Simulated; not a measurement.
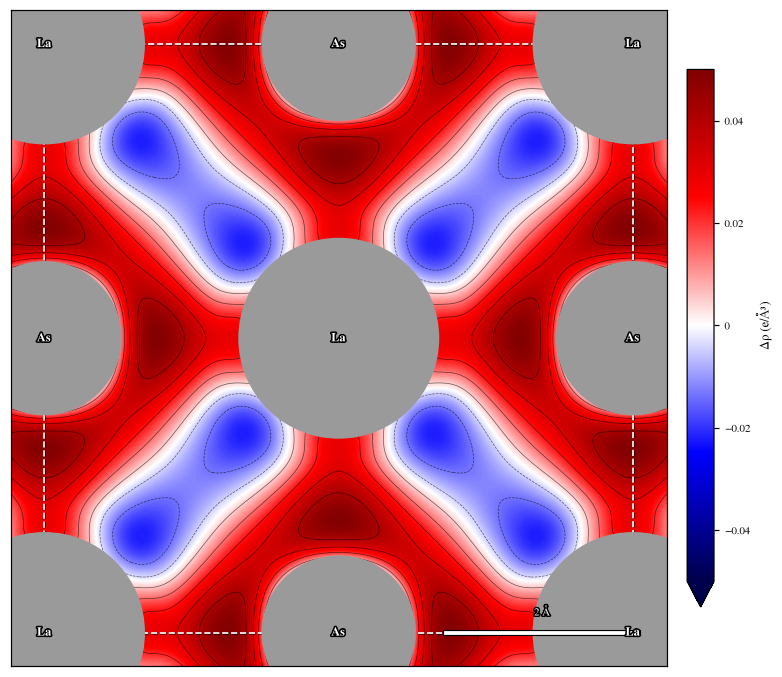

Figure 1: LaAs. Deformation density (self-consistent density less superposed neutral spherical atoms): a map on the (001) plane of the conventional cell, with grey discs over the atomic cores. Cores are masked to 1.0 Å (La) and 0.8 Å (As).

Space group Fm-3m.

Theory: DFT PBE, scalar-relativistic, plane waves, PAW.

In a PAW calculation such maps are meaningful between the atoms, not at the nuclei.

```yaml
crystal:
  lattice:
    - [6.15100, 0.00000, 0.00000]
    - [0.00000, 6.15100, 0.00000]
    - [0.00000, 0.00000, 6.15100]
  atoms:
    - { symbol: La, position: [0.50000, 0.00000, 0.00000] }
    - { symbol: La, position: [0.00000, 0.50000, 0.00000] }
    - { symbol: La, position: [0.00000, 0.00000, 0.50000] }
    - { symbol: La, position: [0.50000, 0.50000, 0.50000] }
    - { symbol: As, position: [0.00000, 0.00000, 0.00000] }
    - { symbol: As, position: [0.50000, 0.50000, 0.00000] }
    - { symbol: As, position: [0.50000, 0.00000, 0.50000] }
    - { symbol: As, position: [0.00000, 0.50000, 0.50000] }
```

Question: What does the deformation density say about the bonding?

Answer: As–La (3.08 Å): Δρ is +0.04 e/Å³ at the midpoint.
- Over the whole cell, outside the masked cores, the largest gain, 0.05 e/Å³, lies 1.2 Å from an arsenic nucleus, and the largest loss, 0.03 e/Å³, lies 1.5 Å from a lanthanum nucleus.
- In all about 0.25 e an atom is rearranged against the free atoms.
- Bader charges: La +1.56 and As −1.56 e.

Timing: the run behind this (2 atoms in its input) took 8.2 s (wall time) on one thread of Arm Neoverse V2, with a peak memory of 0.36 GiB. Command: `dft run input.yaml --threads 1 --pin off --max-ram 3072MiB --backend cpu --events-out ev --progress --plain --runs-dir out`. The host was shared with other jobs. The program was a development build.
